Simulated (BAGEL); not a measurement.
# B3LYP/def2-TZVP (density fitting with qzvpp-jkfit) run of C2H4 (ethylene)

What is the energy change on altering one bond length of C2H4 (ethylene) at B3LYP/def2-TZVP (density fitting with qzvpp-jkfit)? 

Program for the calculation: BAGEL 1.2.2.

**Experimental background.**

Ethylene is a planar molecule of D₂h symmetry, its two CH₂ groups joined by a σ and a π bond, and the spin–spin couplings map this framework. They were measured by ¹³C NMR on gaseous, doubly enriched ¹³C₂H₄ at room temperature and extrapolated to zero density. The one-bond couplings are ¹J(C,C) = 67.92 ± 0.02 Hz and ¹J(C,H) = 156.03 ± 0.02 Hz, and ²J(C,H) is −2.55 Hz [1]. Between protons the coupling is 2.53 Hz within a CH₂ group, 11.81 Hz cis and 19.18 Hz trans across the double bond, each ± 0.02 Hz [1]. The absolute shieldings of the isolated molecule, referenced to external liquid TMS, are 64.367 ± 0.003 ppm for ¹³C and 25.462 ± 0.002 ppm for ¹H [1].

The molecular symmetry divides the vibrations into infrared-active and infrared-inactive sets. Gas-phase fundamentals quoted from earlier work include the active modes ν₇ (CH₂ wag) at 949.3, ν₁₂ (CH₂ scissoring) at 1443.5, ν₁₁ (CH stretch) at 2988.7 and ν₉ (CH stretch) at 3105.5 cm⁻¹, and the inactive ν₈ at 943 and ν₃ (scissoring) at 1342 cm⁻¹ [4]. Anharmonicity is decisive for the CH stretches, whose harmonic wavenumbers lie higher by roughly 150 cm⁻¹.

Condensed surroundings move these bands unevenly. For ethylene held in a type I clathrate hydrate at 6 K, tentative assignments put ν₇ at 949.54, a component of ν₁₂ at 1434.79, ν₁₁ at 2974.33 and ν₉ at 3090.16 cm⁻¹ [4]. The wag is thus almost unmoved, while the CH stretches fall by 14–15 cm⁻¹. Bands tentatively given to ν₈ (937.25), ν₄ (1023.79), ν₆ (1222.66) and ν₃ (1338.13 cm⁻¹) also appear there [4], presumably because the water cage lowers the symmetry. Ethylene formed by adding hydrogen atoms to C₂H₂ ice at 10 K shows ν₇ at 956 and ν₁₂ at 1437 cm⁻¹ in reflection–absorption spectra [3]; the wag is here about 7 cm⁻¹ above its gas value.

Ethylene gas flowing in argon over activated carbon gave bands at 950, 1420, 2970 and 3129 cm⁻¹ [5]. The first agrees with ν₇. The others lie 19–24 cm⁻¹ from the nearest infrared-active gas-phase fundamentals listed here, possibly because they mark maxima of rotational envelopes, and are doubtful as band origins.

The π electrons give rise to the first strong absorption in the vacuum ultraviolet. At 1 mbar, ethylene gas shows a doublet with peaks at 172.8 and 174.1 nm [6], or 7.1–7.2 eV. The peaks stand on a continuum, and added argon shifts them to the red [6]. They fall where the π→3s Rydberg transition is known to begin, overlapping the broad π→π* band, so neither is a vertical π→π* energy.

Although it has no dipole moment, the neutral molecule binds a positron: resonant annihilation in low-pressure gas gives a binding energy of 20 ± 10 meV, the wide error bar reflecting additional uncertainties in the measurement [2].

Sources

[1] "Gas-Phase Studies of NMR Shielding and Indirect Spin–Spin Coupling in 13C-Enriched Ethane and Ethylene" (2024, doi:10.3390/molecules29184460)
[2] "Effect of chlorination on positron binding to hydrocarbons: experiment and theory" (2021, arXiv:2104.05338)
[3] "Formation of complex molecules in translucent clouds: Acetaldehyde, vinyl alcohol, ketene, and ethanol via nonenergetic processing of C2H2 ice" (2020, arXiv:2002.06971)
[4] "Infrared spectroscopy of clathrate hydrates for planetary science: the ethylene case" (2021, arXiv:2104.07107)
[5] "Ethylene Elimination Using Activated Carbons Obtained from Baru (Dipteryx alata vog.) Waste and Impregnated with Copper Oxide" (2024, doi:10.3390/molecules29122717)
[6] "Absorption spectroscopy of xenon and ethylene-noble gas mixtures at high pressure: Towards Bose-Einstein condensation of vacuum ultraviolet photons" (2016, arXiv:1608.00502)

The runs below aren't set against these values.

## Step 1: The molecule

The species is C2H4 (6 atoms), meant as a singlet with charge 0. SMILES: `C=C`. Geometry: relaxed at GFN2-xTB.

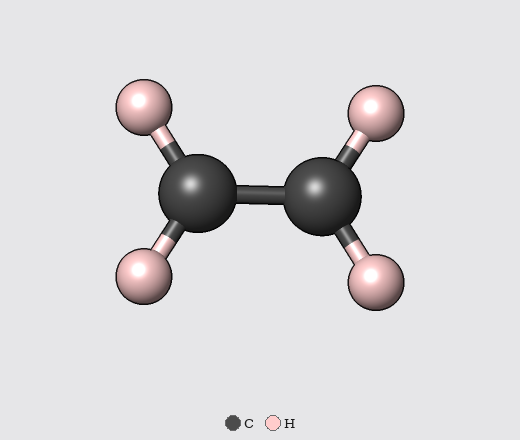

Viewed from a chosen angle; carbon dark grey, hydrogen pink.

## Step 2: The energy at B3LYP/def2-TZVP (density fitting with qzvpp-jkfit)

File dft.json:

```json
{ "bagel" : [

{
  "title" : "molecule",
  "basis" : "def2-tzvp.json",
  "df_basis" : "qzvpp-jkfit",
  "angstrom" : true,
  "geometry" : [
    { "atom" : "C", "xyz" : [   -0.086880,   -0.636790,   -0.142220 ] },
    { "atom" : "C", "xyz" : [    0.086650,    0.636720,    0.142160 ] },
    { "atom" : "H", "xyz" : [    0.031180,   -1.409010,    0.600400 ] },
    { "atom" : "H", "xyz" : [   -0.356240,   -0.969850,   -1.131230 ] },
    { "atom" : "H", "xyz" : [   -0.029250,    1.409080,   -0.600620 ] },
    { "atom" : "H", "xyz" : [    0.354540,    0.969850,    1.131520 ] }
  ]
},
{ "title" : "ks", "xc_func" : "b3lyp" },
{ "title" : "print", "file" : "orbitals.molden", "orbitals" : true }

]}
```

The basis set def2-TZVP is read from a file made from the Basis Set Exchange's data (not shown).

Started as:

```
BAGEL_NUM_THREADS=1 BAGEL dft.json > dft.out
```

The log of the run:

```text
* using 1 threads per process

  ===============================================================
  ===============================================================

  *** Geometry ***

  { "atom" : "C", "xyz" : [     -0.164179,     -1.203359,     -0.268757 ] },
  { "atom" : "C", "xyz" : [      0.163745,      1.203226,      0.268643 ] },
  { "atom" : "H", "xyz" : [      0.058922,     -2.662643,      1.134592 ] },
  { "atom" : "H", "xyz" : [     -0.673196,     -1.832751,     -2.137715 ] },
  { "atom" : "H", "xyz" : [     -0.055274,      2.662775,     -1.135007 ] },
  { "atom" : "H", "xyz" : [      0.669984,      1.832751,      2.138263 ] },

  Number of auxiliary basis functions:      222

  Since a DF basis is specified, we compute 2- and 3-index integrals:
    o Being stored without compression. Storage requirement is 0.013 GB

  Number of basis functions:       86
  Number of electrons      :       16

    * METHOD: MOLECULE                             0.05

  *** Kohn-Sham DFT ***

    * Removing 9055 points whose weight is below 1.00e-10
    * Grid points: 80381

  === Nuclear Repulsion ===
    33.6658493867

       - DIIS with orbital gradients will be used.

  === KS iteration (b3lyp / def2-tzvp.json) ===
      0        -60.09219488          0.17616163           0.13
      1        -68.39819999          0.12425522           0.13
      2        -72.30019948          0.15050327           0.13
      3        -77.97608564          0.05498580           0.13
      4        -78.43339848          0.03231256           0.13
      5        -78.60611042          0.00909476           0.13
      6        -78.62253945          0.00239252           0.13
      7        -78.62343140          0.00102154           0.13
      8        -78.62363663          0.00004714           0.13
      9        -78.62363703          0.00000374           0.13
     10        -78.62363703          0.00000013           0.13
     11        -78.62363703          0.00000005           0.13
     12        -78.62363703          0.00000001           0.13
     13        -78.62363703          0.00000000           0.13
    * SCF iteration converged.

    * Permanent dipole moment:
           (   -0.000175,    -0.000027,     0.000022) a.u.

    * METHOD: KS                                   2.10

    * METHOD: PRINT                                0.01

  ===============================================================
```

Wall time 2.3 s (1 thread of Arm Neoverse V2, shared host); peak memory 0.32 GiB.

## Step 3: The distorted shape at the same level

File job.json:

```json
{ "bagel": [

{
  "title": "molecule",
  "basis": "def2-tzvp.json",
  "df_basis": "qzvpp-jkfit",
  "angstrom": true,
  "geometry": [
    { "atom": "C", "xyz": [   -0.052106,   -0.868523,    0.080638 ] },
    { "atom": "C", "xyz": [    0.121424,    0.404987,    0.365018 ] },
    { "atom": "H", "xyz": [    0.065954,   -1.640743,    0.823258 ] },
    { "atom": "H", "xyz": [   -0.321466,   -1.201583,   -0.908372 ] },
    { "atom": "H", "xyz": [   -0.029250,    1.409080,   -0.600620 ] },
    { "atom": "H", "xyz": [    0.389314,    0.738117,    1.354378 ] }
  ]
},
{ "title": "ks", "xc_func": "b3lyp" },
{ "title": "print", "file": "orbitals.molden", "orbitals": true }

]}
```

The basis set def2-TZVP is read from a file made from the Basis Set Exchange's data (not shown).

Started as:

```
BAGEL_NUM_THREADS=1 BAGEL job.json > job.out
```

The log of the run:

```text
* using 1 threads per process

  ===============================================================
  ===============================================================

  *** Geometry ***

  { "atom" : "C", "xyz" : [     -0.098466,     -1.641271,      0.152384 ] },
  { "atom" : "C", "xyz" : [      0.229458,      0.765315,      0.689784 ] },
  { "atom" : "H", "xyz" : [      0.124635,     -3.100555,      1.555732 ] },
  { "atom" : "H", "xyz" : [     -0.607483,     -2.270663,     -1.716574 ] },
  { "atom" : "H", "xyz" : [     -0.055274,      2.662775,     -1.135007 ] },
  { "atom" : "H", "xyz" : [      0.735697,      1.394839,      2.559403 ] },

  Number of auxiliary basis functions:      222

  Since a DF basis is specified, we compute 2- and 3-index integrals:
    o Being stored without compression. Storage requirement is 0.013 GB

  Number of basis functions:       86
  Number of electrons      :       16

    * METHOD: MOLECULE                             0.05

  *** Kohn-Sham DFT ***

    * Removing 8684 points whose weight is below 1.00e-10
    * Grid points: 80752

  === Nuclear Repulsion ===
    32.7384147282

       - DIIS with orbital gradients will be used.

  === KS iteration (b3lyp / def2-tzvp.json) ===
      0        -59.96274770          0.17393984           0.13
      1        -67.80590631          0.12175543           0.13
      2        -70.62303601          0.15655762           0.13
      3        -77.40771378          0.06847905           0.13
      4        -77.88150245          0.05687665           0.13
      5        -78.40974577          0.02993949           0.13
      6        -78.54752079          0.01343411           0.13
      7        -78.58608181          0.00204041           0.13
      8        -78.58683497          0.00041661           0.13
      9        -78.58686780          0.00007333           0.13
     10        -78.58686872          0.00001278           0.13
     11        -78.58686875          0.00000105           0.13
     12        -78.58686875          0.00000020           0.13
     13        -78.58686875          0.00000004           0.13
     14        -78.58686875          0.00000003           0.13
     15        -78.58686875          0.00000000           0.13
    * SCF iteration converged.

    * Permanent dipole moment:
           (   -0.006180,     0.087960,    -0.054342) a.u.

    * METHOD: KS                                   2.37

    * METHOD: PRINT                                0.01

  ===============================================================
```

Run time: 2.6 s. Hardware: 1 thread of Arm Neoverse V2, shared host; peak memory 0.32 GiB.

## Step 4: What came out

Level: B3LYP/def2-TZVP (density fitting with qzvpp-jkfit).

| quantity | value |
| --- | --- |
| first shape: total energy | -78.62364 Eh |
| first shape: dipole moment | 0.00 D |
| first shape: HOMO energy | -7.69 eV |
| first shape: LUMO energy | -0.09 eV |
| first shape: HOMO–LUMO gap | 7.60 eV |
| distorted shape: total energy | -78.58687 Eh |
| distorted shape: dipole moment | 0.26 D |
| distorted shape: HOMO energy | -7.77 eV |
| distorted shape: LUMO energy | -0.12 eV |
| distorted shape: HOMO–LUMO gap | 7.65 eV |
| energy change with the C2–H5 bond stretched from 1.078 to 1.401 Å | 1.001 eV |

In words: With the C2–H5 bond stretched from 1.078 to 1.401 Å the energy rises by 1.00 eV (23 kcal/mol). The first shape isn't relaxed at this level, so the change isn't measured from a minimum.
